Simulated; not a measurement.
**Bands by layer and vacuum level of monolayer HfNCl**

Wanted: the bands by layer, the work function or ionisation potential, and valence spectra of monolayer HfNCl.

Method: DFT, PBEsol, plane-wave PAW, default files, scalar-relativistic, in the first sound run; inputs show where later runs differ.

## 1. Set-up

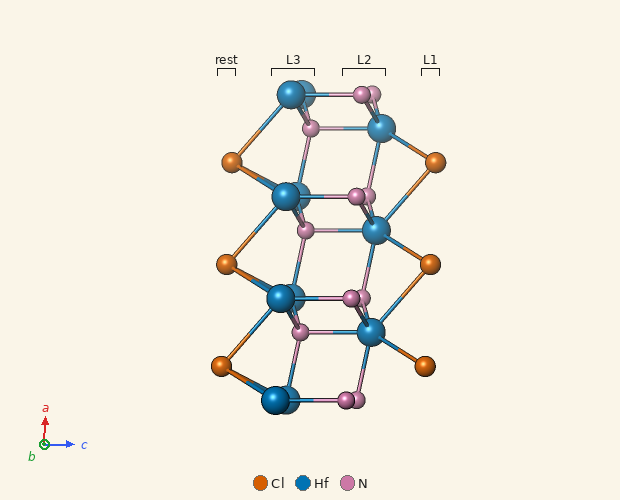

The cell as given, from the side, with the c axis across the page (chlorine orange, hafnium blue, nitrogen pink). 3×1×1 cells are drawn. Some periodic images of atoms are drawn too.

The cell holds 6 atoms: 2 Cl, 2 Hf and 2 N. Its edges and angles: a = 3.565 Å, b = 3.565 Å, c = 21.205 Å, α = 90.0°, β = 90.0°, γ = 120.0°. It derives from HfNCl. How the cell was made: sheets cut from a layered crystal; 1 sheet. Regions: L1, 1 atom (1 Cl); L2, 2 atoms (1 N and 1 Hf); L3, 2 atoms (1 Hf and 1 N); rest, 1 atom (1 Cl). Vacuum lies along c.

## 2. Relaxation

The cut or typed positions aren't at rest, and spectra shift with geometry, so the relaxation comes first. A dispersion term is on.

File input.yaml:

```yaml
crystal:
  lattice:
    - [3.564586897, 0.0, 0.0]
    - [-1.782293448, 3.087022806, 0.0]
    - [0.0, 0.0, 21.2052067751]
  atoms:
    - { symbol: Cl, position: [0.333333333, 0.666666667, 0.646313281] }
    - { symbol: Hf, position: [0.666666667, 0.333333333, 0.561207377] }
    - { symbol: "N", position: [0.0, 0.0, 0.540272788] }
    - { symbol: "N", position: [0.666666667, 0.333333333, 0.459727212] }
    - { symbol: Hf, position: [0.0, 0.0, 0.438792623] }
    - { symbol: Cl, position: [0.333333333, 0.666666667, 0.353686719] }
kpoints:
  mp_grid: { grid: [6, 6, 1] }
scf:
  occupations: { method: fermi_dirac, width: 0.02 }
  n_extra_bands: 8
hamiltonian:
  xc: pbesol
  pseudopotentials: { kind: paw }
  dispersion: d3bj
output:
  forces: true
  write_potential: true
  volumetric_format: []
relax:
  f_tol: 0.03
  max_steps: 45
```

Command:

```console
> dft run input.yaml --threads 4 --pin off --max-ram 8192MiB --backend cpu --events-out ev --progress --plain --runs-dir out
```

Numbers of over 12 decimals in the logs are rounded to 6 here.

The program printed:

```text
scf.n_extra_bands = 8 over 38 filled bands (N_el = 76.0): the run solves 46 bands
Engine: dft, aarch64-unknown-linux-gnu
Pseudopotentials: kind: paw
Pseudopotential: Cl, paw, valence charge 7, recommended cutoff 420 eV (normal), Cl.paw
Pseudopotential: Hf, paw, valence charge 26, recommended cutoff 420 eV (normal), Hf.paw
Pseudopotential: N, paw, valence charge 5, recommended cutoff 420 eV (normal), N.paw
Functional definition: PBEsol
  exchange = pbesol_x
  correlation = pbesol_c
Crystal: 6 atoms, lattice volume = 233.341 Å³
Basis set: ecut = 420 eV, 4493 PW (Γ), exchange–correlation on 48×48×288 points (8 copies of the dense FFT grid, shifted against one another)
Bands: 46, of which v1, the nominal top of the filled ones, is band 38 counted from 1 (37 counted from 0)
Symmetry: 12 space group operations
Space group: P-3m1 (ITA 164), of the structure as read, at distance tolerance 6.2e-5 Å
k-points: 7 of 36
Non-local potential: Cl, projectors of the file, l = 0: 2, l = 1: 2, l = 2: 2
Non-local potential: Hf, projectors of the file, l = 0: 3, l = 1: 2, l = 2: 2, l = 3: 3
Non-local potential: N, projectors of the file, l = 0: 2, l = 1: 2, l = 2: 1
PAW form: soft (Blöchl's): semilocal exchange-correlation on the pseudo side does not see the compensation charge
PAW frozen core: Cl, regenerated for the run's functional, and the local potential with it (the file was generated under x = pbe(κ = 0.804, μ = 0.219515), c = pbe(β = 0.066725))
PAW frozen core: Hf, regenerated for the run's functional, and the local potential with it (the file was generated under x = pbe(κ = 0.804, μ = 0.219515), c = pbe(β = 0.066725))
PAW frozen core: N, regenerated for the run's functional, and the local potential with it (the file was generated under x = pbe(κ = 0.804, μ = 0.219515), c = pbe(β = 0.066725))
PAW one-centre angular grid: Cl, 110 points (default); XC on 64 Gauss nodes
PAW one-centre angular grid: Hf, 590 points (default); XC on 64 Gauss nodes
PAW one-centre angular grid: N, 110 points (default); XC on 64 Gauss nodes
Initial density: superposition of atomic densities (neutral atoms: chi_scale 0, normalization atom), corrected by the library's trained network
Initial wavefunctions: pseudopotential atomic-orbital guess
Functional: x = pbesol(κ = 0.804, μ = 0.123457), c = pbesol(β = 0.046)
SCF iter   1: F=—  HF=-34087.331593 eV  |F-HF|=—  |Δ(HF+E_count)|=         —  Δρ=6.31e-3  dr2=2.24e-1  ethr=1.77e-3  ⟨swp⟩=8.1  Hψ=1439  notcnv=0
preconditioner: auto → Resta (q_TF=auto, 2.263 Å⁻¹)  ε∞=2.5  [insulator: Δε(μ)=2.142 eV  Ē_g=16.737 eV  σ=0.020 eV  W_gap=1.00  n_scr=56 (ndim 8)  ℏωp=20.6 eV  f_vac=0.585  D(μ)=0.00/eV (n_scr^D=0)  ε∞_Penn≈2.5  vacuum switching on, ρ_ref=2.0e-2 e/Å³]
SCF iter   2: F=—  HF=-34087.286190 eV  |F-HF|=—  |Δ(HF+E_count)|=   4.54e-2  Δρ=1.79e-3  dr2=7.92e-3  ethr=2.94e-4  ⟨swp⟩=3.0  Hψ=579  notcnv=0  defer=17
SCF iter   3: F=—  HF=-34087.285781 eV  |F-HF|=—  |Δ(HF+E_count)|=   4.09e-4  Δρ=8.98e-4  dr2=2.12e-3  ethr=1.04e-5  ⟨swp⟩=2.0  Hψ=571  notcnv=0  defer=17
SCF iter   4: F=—  HF=-34087.285939 eV  |F-HF|=—  |Δ(HF+E_count)|=   1.58e-4  Δρ=4.73e-4  dr2=9.78e-4  ethr=2.79e-6  ⟨swp⟩=2.0  Hψ=538  notcnv=0  defer=17
SCF iter   5: F=—  HF=-34087.285856 eV  |F-HF|=—  |Δ(HF+E_count)|=   8.24e-5  Δρ=1.24e-4  dr2=4.37e-5  ethr=1.29e-6  ⟨swp⟩=3.0  Hψ=564  notcnv=0  defer=17
SCF iter   6: F=-34087.285872 eV  HF=-34087.285872 eV  |F-HF|=2.99e-7  |Δ(HF+E_count)|=   1.54e-5  Δρ=5.13e-5  dr2=6.86e-6  ethr=2.96e-8  ⟨swp⟩=13.4  Hψ=3596  notcnv=0
SCF 1 converged in 6 iterations: F = -34087.285872 eV  dr2 = 6.86e-6
  greatest PAW one-centre occupation: 0.998 electrons in one spin orbital (limit 2), on the Hf atom at site 4 (counted from 0), in its partial waves of l = 3
relax step   1: F+E_penalty+E_count = -34087.28587156 eV  Δ(F+E_penalty+E_count) = +0.000e0 eV  max|allowed force component| = 1.987e-1 eV/Å  Δτ_max = 0.0000 Å  (6 SCF iters, dr2 threshold 2.25e-5 eV, accepted)
Initial density: handed on by an earlier stage of this run
Initial wavefunctions: those handed on with the density
iter 1 solved again at ethr=3.75e-5 eV; its pass at ethr=3.10e-3 eV (dr2=2.85e-2 eV) is discarded
SCF iter   1: F=—  HF=-34087.288977 eV  |F-HF|=—  |Δ(HF+E_count)|=         —  Δρ=2.20e-3  dr2=2.96e-2  ethr=3.75e-5  ⟨swp⟩=2.6  Hψ=1029  notcnv=0  defer=18
preconditioner: auto → Resta (q_TF=auto, 2.263 Å⁻¹)  ε∞=2.5  [insulator: Δε(μ)=2.327 eV  Ē_g=16.811 eV  σ=0.020 eV  W_gap=1.00  n_scr=56 (ndim 8)  ℏωp=20.6 eV  f_vac=0.592  D(μ)=0.00/eV (n_scr^D=0)  ε∞_Penn≈2.5  vacuum switching on, ρ_ref=2.0e-2 e/Å³]
SCF iter   2: F=—  HF=-34087.283006 eV  |F-HF|=—  |Δ(HF+E_count)|=   5.97e-3  Δρ=9.46e-4  dr2=1.85e-3  ethr=3.75e-5  ⟨swp⟩=3.0  Hψ=450  notcnv=0  defer=18
SCF iter   3: F=—  HF=-34087.282716 eV  |F-HF|=—  |Δ(HF+E_count)|=   2.90e-4  Δρ=4.91e-4  dr2=4.41e-4  ethr=2.43e-6  ⟨swp⟩=2.1  Hψ=560  notcnv=0  defer=18
SCF iter   4: F=—  HF=-34087.282656 eV  |F-HF|=—  |Δ(HF+E_count)|=   5.96e-5  Δρ=1.83e-4  dr2=6.88e-5  ethr=5.80e-7  ⟨swp⟩=2.0  Hψ=512  notcnv=0  defer=18
SCF iter   5: F=—  HF=-34087.282648 eV  |F-HF|=—  |Δ(HF+E_count)|=   8.39e-6  Δρ=4.53e-5  dr2=3.86e-6  ethr=9.05e-8  ⟨swp⟩=2.0  Hψ=514  notcnv=0  defer=18
SCF iter   6: F=-34087.282648 eV  HF=-34087.282649 eV  |F-HF|=7.81e-7  |Δ(HF+E_count)|=   1.22e-6  Δρ=1.78e-5  dr2=6.82e-7  ethr=3.25e-9  ⟨swp⟩=12.1  Hψ=3321  notcnv=0
SCF 2 converged in 6 iterations: F = -34087.282648 eV  dr2 = 6.82e-7
relax step   2: F+E_penalty+E_count = -34087.28264808 eV  Δ(F+E_penalty+E_count) = +3.223e-3 eV  max|allowed force component| = 2.696e-1 eV/Å  Δτ_max = 0.0709 Å  (6 SCF iters, dr2 threshold 2.47e-6 eV, rejected (line search))
SCF iter   1: F=—  HF=-34087.294715 eV  |F-HF|=—  |Δ(HF+E_count)|=         —  Δρ=1.12e-3  dr2=8.36e-3  ethr=1.06e-4  ⟨swp⟩=3.9  Hψ=643  notcnv=0  defer=17
preconditioner: auto → Resta (q_TF=auto, 2.263 Å⁻¹)  ε∞=2.5  [insulator: Δε(μ)=2.348 eV  Ē_g=16.758 eV  σ=0.020 eV  W_gap=1.00  n_scr=56 (ndim 8)  ℏωp=20.6 eV  f_vac=0.588  D(μ)=0.00/eV (n_scr^D=0)  ε∞_Penn≈2.5  vacuum switching on, ρ_ref=2.0e-2 e/Å³]
SCF iter   2: F=—  HF=-34087.292874 eV  |F-HF|=—  |Δ(HF+E_count)|=   1.84e-3  Δρ=4.97e-4  dr2=5.14e-4  ethr=1.10e-5  ⟨swp⟩=2.3  Hψ=494  notcnv=0  defer=17
SCF iter   3: F=—  HF=-34087.292741 eV  |F-HF|=—  |Δ(HF+E_count)|=   1.34e-4  Δρ=2.45e-4  dr2=1.31e-4  ethr=6.77e-7  ⟨swp⟩=2.0  Hψ=515  notcnv=0  defer=17
SCF iter   4: F=—  HF=-34087.292713 eV  |F-HF|=—  |Δ(HF+E_count)|=   2.77e-5  Δρ=8.49e-5  dr2=1.55e-5  ethr=1.72e-7  ⟨swp⟩=2.0  Hψ=515  notcnv=0  defer=17
SCF iter   5: F=—  HF=-34087.292858 eV  |F-HF|=—  |Δ(HF+E_count)|=   1.45e-4  Δρ=2.45e-5  dr2=1.34e-6  ethr=2.04e-8  ⟨swp⟩=2.1  Hψ=506  notcnv=0  defer=17
SCF iter   6: F=—  HF=-34087.292859 eV  |F-HF|=—  |Δ(HF+E_count)|=   2.36e-7  Δρ=9.22e-6  dr2=1.76e-7  ethr=1.77e-9  ⟨swp⟩=2.0  Hψ=512  notcnv=0  defer=17
SCF iter   7: F=-34087.292858 eV  HF=-34087.292858 eV  |F-HF|=7.26e-9  |Δ(HF+E_count)|=   3.14e-8  Δρ=3.61e-6  dr2=1.98e-8  ethr=1.32e-10  ⟨swp⟩=10.9  Hψ=2723  notcnv=0
SCF 3 converged in 7 iterations: F = -34087.292858 eV  dr2 = 1.98e-8
relax step   3: F+E_penalty+E_count = -34087.29285849 eV  Δ(F+E_penalty+E_count) = -6.987e-3 eV  max|allowed force component| = 3.089e-2 eV/Å  Δτ_max = 0.0338 Å  (7 SCF iters, accepted)
SCF iter   1: F=—  HF=-34087.292855 eV  |F-HF|=—  |Δ(HF+E_count)|=         —  Δρ=2.01e-4  dr2=1.20e-4  ethr=5.92e-7  ⟨swp⟩=2.0  Hψ=673  notcnv=0  defer=17
preconditioner: auto → Resta (q_TF=auto, 2.263 Å⁻¹)  ε∞=2.5  [insulator: Δε(μ)=2.339 eV  Ē_g=16.768 eV  σ=0.020 eV  W_gap=1.00  n_scr=56 (ndim 8)  ℏωp=20.6 eV  f_vac=0.588  D(μ)=0.00/eV (n_scr^D=0)  ε∞_Penn≈2.5  vacuum switching on, ρ_ref=2.0e-2 e/Å³]
SCF iter   2: F=—  HF=-34087.292832 eV  |F-HF|=—  |Δ(HF+E_count)|=   2.32e-5  Δρ=8.21e-5  dr2=1.69e-5  ethr=1.58e-7  ⟨swp⟩=2.0  Hψ=510  notcnv=0  defer=17
SCF iter   3: F=—  HF=-34087.292955 eV  |F-HF|=—  |Δ(HF+E_count)|=   1.23e-4  Δρ=4.52e-5  dr2=4.49e-6  ethr=2.22e-8  ⟨swp⟩=2.0  Hψ=501  notcnv=0  defer=17
SCF iter   4: F=—  HF=-34087.292954 eV  |F-HF|=—  |Δ(HF+E_count)|=   9.19e-7  Δρ=1.13e-5  dr2=1.99e-7  ethr=5.91e-9  ⟨swp⟩=2.0  Hψ=501  notcnv=0  defer=17
SCF iter   5: F=-34087.292954 eV  HF=-34087.292954 eV  |F-HF|=4.00e-8  |Δ(HF+E_count)|=  2.55e-10  Δρ=4.41e-6  dr2=3.69e-8  ethr=1.32e-10  ⟨swp⟩=10.7  Hψ=2688  notcnv=0
SCF 4 converged in 5 iterations: F = -34087.292954 eV  dr2 = 3.69e-8
relax step   4: F+E_penalty+E_count = -34087.29295406 eV  Δ(F+E_penalty+E_count) = -9.557e-5 eV  max|allowed force component| = 3.759e-3 eV/Å  Δτ_max = 0.0021 Å  (5 SCF iters, accepted)
NSCF: frozen V_eff on 7 k-points
the band table was solved once a step of the walk had ended and its energy, with any forces and stress, was formed, with the checks that follow a solve (1803 applications of the Hamiltonian). They found nothing against the state; the energy, forces and stress were not computed again (output.eigenvalues in the input reference)
SCF converged after 5 iterations
Free energy (F): -34087.292954 eV
Harris-Foulkes:  -34087.292954 eV  (|F-HF|=4.00e-8)
Internal energy: -34087.292954 eV  (E = F + TS)
E sigma→0 (E₀):  -34087.292954 eV
Fermi energy:    1.997126 eV
--- Per-component energies (eV) ---
  E_band       = -1006.958028
  E_kinetic    = 1430.460320
  E_local      = -96853.514719  (includes V_loc(G=0)·N_el)
  E_nonlocal   = -2325.437169
  E_hartree    = 47430.713007
  E_xc         = -927.405174
  E_vxc        = -928.145079  (∫ρ·V_xc dr)
  E_paw        = -15142.651232  (= ΣΔE_a)
  E_vpaw       = 2808.225141  (= ΣTr[D̂ρ^β])
  E_aug_tail   = 0.000376  (compensation charges beyond the density's cutoff)
  E_ewald      = 32299.009875
  E_disp       = -1.183484  (pairwise vdW)
  E_core_change = 2.715245  (= ΣΔE_core)
  E_smearing   = -0.000000  (= −TS)
  E_closure    = 0.000000  (closes the sum)
  Σ components = -34087.292954   (vs F -34087.292954, Δ=0.00e0)
--- Forces (eV/Å), atoms counted from 1 ---
  atom   1  Cl    -0.00000000     0.00000000     0.00082539
  atom   2  Hf    -0.00000000     0.00000000    -0.00375936
  atom   3  N      0.00000000    -0.00000000     0.00309949
  atom   4  N     -0.00000000     0.00000000    -0.00309949
  atom   5  Hf     0.00000000    -0.00000000     0.00375936
  atom   6  Cl     0.00000000    -0.00000000    -0.00082539
  max |Σ_I F_I| component: 1.53e-16 eV/Å
--- Band table (eV; the first three rows and the last of 7) ---
  k-point 0: bands = [... 34 lower, -0.4699, -0.4067, -0.4067, 0.8356, 4.2962, 4.2962, 4.7161, 5.4962, ... 4 higher]
  k-point 1: bands = [... 34 lower, -0.8300, -0.8043, -0.4407, 0.7095, 4.4914, 4.5069, 5.0491, 5.7331, ... 4 higher]
  k-point 2: bands = [... 34 lower, -1.0885, -0.6069, -0.2655, 0.3463, 4.8594, 4.8990, 5.5160, 6.1384, ... 4 higher]
  k-point 6: bands = [... 34 lower, -1.3594, -0.4536, -0.4536, 0.7434, 3.1719, 4.4391, 6.2819, 6.2819, ... 4 higher]
--- Relaxed structure (4 steps of the walk, 3 accepted, 0 SCFs on fresh bases) ---
  F+E_penalty+E_count = -34087.29295406 eV   max|allowed force component| = 3.759e-3 eV/Å
  atoms:
    - { symbol: Cl, position: [0.333333, 0.666667, 0.644658] }
    - { symbol: Hf, position: [0.666667, 0.333333, 0.560758] }
    - { symbol: N, position: [0, 0, 0.540141] }
    - { symbol: N, position: [0.666667, 0.333333, 0.459859] }
    - { symbol: Hf, position: [0, 0, 0.439242] }
    - { symbol: Cl, position: [0.333333, 0.666667, 0.355342] }
```

Elapsed: 8.4 s, on 4 threads of Arm Neoverse N1, shared host; peak memory 0.61 GiB.

Relaxation path:

| step | energy less that of the first step (eV) | largest force component (eV/Å) |
| --- | --- | --- |
| 1 | 0.0000 | 0.1987 |
| 2 | 0.0032 | 0.2696 |
| 3 | -0.0070 | 0.0309 |
| 4 | -0.0071 | 0.0038 |

Relaxation step 2 was tried and not accepted.

Forces are held to the 12 operations that the run works with; a distortion that breaks them can't arise in this run.

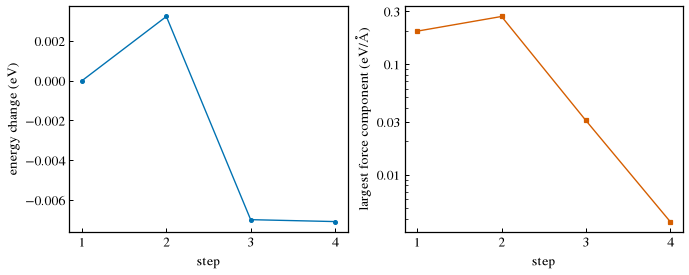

Energy and largest force along the relaxation.

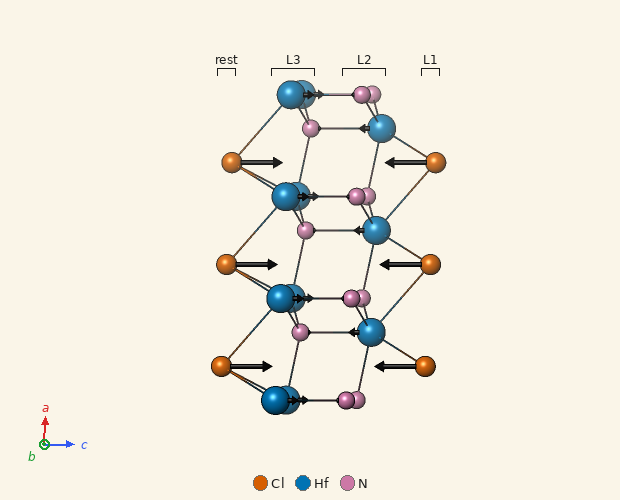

Displacements in the relaxation, exaggerated; the longest in the cell stands for 0.04 Å. 3×1×1 cells are drawn. Some periodic images of atoms are drawn too.

The atoms that moved most (Å):

```csv
atom,dx,dy,dz,length
Cl6,0.000,0.000,0.035,0.035
Cl1,0.000,0.000,-0.035,0.035
Hf2,0.000,0.000,-0.010,0.010
Hf5,0.000,0.000,0.010,0.010
```

The relaxed structure:

```cif
data_structure
_symmetry_space_group_name_H-M 'P 1'
_symmetry_Int_Tables_number 1
_cell_length_a 3.5646
_cell_length_b 3.5646
_cell_length_c 21.2052
_cell_angle_alpha 90.000
_cell_angle_beta 90.000
_cell_angle_gamma 120.000
_cell_volume 233.34
loop_
_atom_site_label
_atom_site_type_symbol
_atom_site_fract_x
_atom_site_fract_y
_atom_site_fract_z
_atom_site_occupancy
Cl1 Cl 0.33333 0.66667 0.64466 1
Hf2 Hf 0.66667 0.33333 0.56076 1
N3 N 0.00000 0.00000 0.54014 1
N4 N 0.66667 0.33333 0.45986 1
Hf5 Hf 0.00000 0.00000 0.43924 1
Cl6 Cl 0.33333 0.66667 0.35534 1
```

A gap read on the k-mesh alone can miss the band edges.

Numbers from this step:

```
free energy                                                         : -34087.2930 eV
Fermi energy                                                        : 1.997 eV
symmetry operations                                                 : 12
gap on the k-mesh                                                   : 2.336 eV
ionisation potential, upper face                                    : 6.678 eV
upper vacuum level less the lowest empty level (Kohn–Sham affinity) : 4.341 eV
ionisation potential, lower face                                    : 6.678 eV
```

The relaxation ends 1.2 meV an atom lower, with a largest force component of 0.0038 eV/Å.

## 3. Layer-resolved bands, DOS and potential

The main run: bands along the zone's path, the projected DOS and the planar potential.

File input.yaml:

```yaml
crystal:
  lattice:
    - [3.5645868965, -3.0e-10, 0.0]
    - [-1.782293448, 3.0870228065, 0.0]
    - [0.0, 0.0, 21.2052067751]
  atoms:
    - { symbol: Cl, position: [0.3333333333, 0.6666666667, 0.6446579535] }
    - { symbol: Hf, position: [0.6666666667, 0.3333333333, 0.5607575879] }
    - { symbol: "N", position: [0.0, 0.0, 0.5401408218] }
    - { symbol: "N", position: [0.6666666667, 0.3333333333, 0.4598591782] }
    - { symbol: Hf, position: [0.0, 0.0, 0.4392424121] }
    - { symbol: Cl, position: [0.3333333333, 0.6666666667, 0.3553420465] }
kpoints:
  mp_grid: { grid: [12, 12, 1] }
scf:
  occupations: { method: fermi_dirac, width: 0.02 }
  n_extra_bands: 8
hamiltonian:
  xc: pbesol
  pseudopotentials: { kind: paw }
output:
  forces: true
  write_potential: true
  volumetric_format: []
  efg: { contact_densities: true }
  dos:
    projected: true
    de: 0.05
    e_range: [-30, 12]
    method: { smearing: { sigma: 0.12, scheme: gaussian } }
  eigenstates:
    kpoints:
      - [0.33333333, 0.33333333, 0.0]
      - [0.31666667, 0.31666667, 0.0]
      - [0.3, 0.3, 0.0]
      - [0.28333333, 0.28333333, 0.0]
      - [0.26666667, 0.26666667, 0.0]
      - [0.25, 0.25, 0.0]
      # [... 40 more points ...]
      - [0.36666667, 0.26666667, 0.0]
      - [0.35, 0.3, 0.0]
    e_range: [-8.0, 6.0]
    unfold:
      supercell_matrix: [[1, 0, 0], [0, 1, 0], [0, 0, 1]]
      layers: { axis: 3, edges: [0.166709, 0.428344, 0.571656, 0.573002, 0.83329] }
```

The program printed:

```text
[...]
Hf: output.efg is read without spin–orbit coupling, which moves field gradients at and beside such atoms by some per cent and up to a factor of two; PAW files take it under magnetization.noncollinear and magnetization.spin_orbit
[...]
Crystal: 6 atoms, lattice volume = 233.341 Å³
Basis set: ecut = 420 eV, 4493 PW (Γ), exchange–correlation on 48×48×288 points (8 copies of the dense FFT grid, shifted against one another)
Bands: 46, of which v1, the nominal top of the filled ones, is band 38 counted from 1 (37 counted from 0)
Symmetry: 12 space group operations
[...]
k-points: 19 of 144
[...]
SCF iter   1: F=—  HF=-34086.153776 eV  |F-HF|=—  |Δ(HF+E_count)|=         —  Δρ=6.27e-3  dr2=2.14e-1  ethr=1.77e-3  ⟨swp⟩=7.8  Hψ=3881  notcnv=0
[...]
SCF iter   8: F=-34086.109633 eV  HF=-34086.109633 eV  |F-HF|=2.25e-8  |Δ(HF+E_count)|=   7.62e-7  Δρ=3.00e-6  dr2=1.86e-8  ethr=1.32e-10  ⟨swp⟩=19.9  Hψ=8415  notcnv=0
SCF 1 converged in 8 iterations: F = -34086.109633 eV  dr2 = 1.86e-8
[...]
NSCF: frozen V_eff on 48 k-points
SCF converged after 8 iterations
Free energy (F): -34086.109633 eV
[...]
Internal energy: -34086.109633 eV  (E = F + TS)
E sigma→0 (E₀):  -34086.109633 eV
Fermi energy:    2.015601 eV
[...]
--- Forces (eV/Å), atoms counted from 1 ---
  atom   1  Cl     0.00000000     0.00000000     0.06576641
  atom   2  Hf    -0.00000000     0.00000000     0.04169623
  atom   3  N     -0.00000000    -0.00000000     0.01403097
  atom   4  N      0.00000000     0.00000000    -0.01403097
  atom   5  Hf    -0.00000000    -0.00000000    -0.04169623
  atom   6  Cl    -0.00000000    -0.00000000    -0.06576641
  max |Σ_I F_I| component: 8.79e-17 eV/Å
--- PAW observables at the nuclei: V_zz in 10²¹ V/m², potentials from the cell's mean, atoms counted from 1 ---
  atom   1  Cl V_zz =    +0.984613   η = 0.0000   by run symmetry: allowed
            electrostatic potential = -1770.248012 V   contact ρ = 24018.154259 e/Å³
  atom   2  Hf V_zz =   +13.395083   η = 0.0000   by run symmetry: allowed
            electrostatic potential = -14165.632703 V   contact ρ = 7519050.516861 e/Å³
  atom   3  N  V_zz =    -0.577143   η = 0.0000   by run symmetry: allowed
            electrostatic potential = -508.345339 V   contact ρ = 1404.476681 e/Å³
  atom   4  N  V_zz =    -0.577143   η = 0.0000   by run symmetry: allowed
            electrostatic potential = -508.345339 V   contact ρ = 1404.476681 e/Å³
  atom   5  Hf V_zz =   +13.395083   η = 0.0000   by run symmetry: allowed
            electrostatic potential = -14165.632703 V   contact ρ = 7519050.516861 e/Å³
  atom   6  Cl V_zz =    +0.984613   η = 0.0000   by run symmetry: allowed
            electrostatic potential = -1770.248012 V   contact ρ = 24018.154259 e/Å³
--- Band table (eV; the first three rows and the last of 19) ---
  k-point 0: bands = [... 34 lower, -0.4700, -0.4068, -0.4068, 0.8356, 4.2961, 4.2961, 4.7160, 5.4961, ... 4 higher]
  k-point 1: bands = [... 34 lower, -0.5961, -0.5855, -0.3967, 0.8334, 4.3568, 4.3696, 4.7692, 5.5622, ... 4 higher]
  k-point 2: bands = [... 34 lower, -0.8301, -0.8044, -0.4408, 0.7095, 4.4913, 4.5068, 5.0490, 5.7330, ... 4 higher]
  k-point 18: bands = [... 34 lower, -1.3594, -0.4536, -0.4536, 0.7434, 3.1718, 4.4390, 6.2818, 6.2818, ... 4 higher]
```

Wall time 19 s (4 threads); peak memory 0.79 GiB.

Reading the cycles: dr2 is the Hartree energy of the density residual (eV), the measure of convergence; HF is the Harris–Foulkes estimate of the energy, which meets the free energy F at convergence.

Numbers from this step:

| Item | Value |
| --- | --- |
| free energy | -34086.1096 eV |
| Fermi energy | 2.016 eV |
| zero of energy | valence-band maximum |
| share of occupied states in no projected shell | 0.0029 of the occupied states in the window |

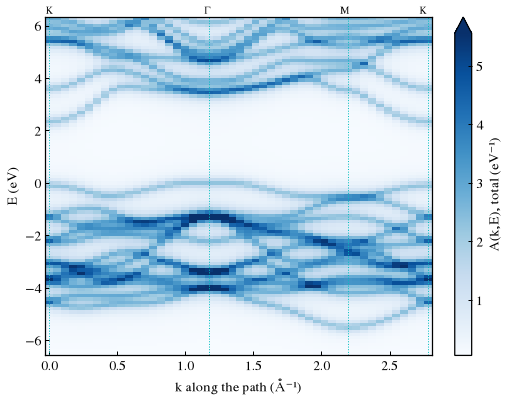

A(k,E), total over k along the path and E. Zero: valence-band maximum.

(Part 1 of 3 ends here.)

[Logs are printed without paths, hosts, clocks, repeated set-up lines and the standing remarks that a program may print on its own settings, such as how far it seeks lower states.]

[Hosts, paths, dates, database ids (printed as entryN), source tags and the programs' standing remarks are cut or masked in the printed files.]

[Maps of the electrostatic potential energy from the program leave out the sawtooth potential of an applied field or a dipole correction, so their vacuum need not be flat; work functions include it.]
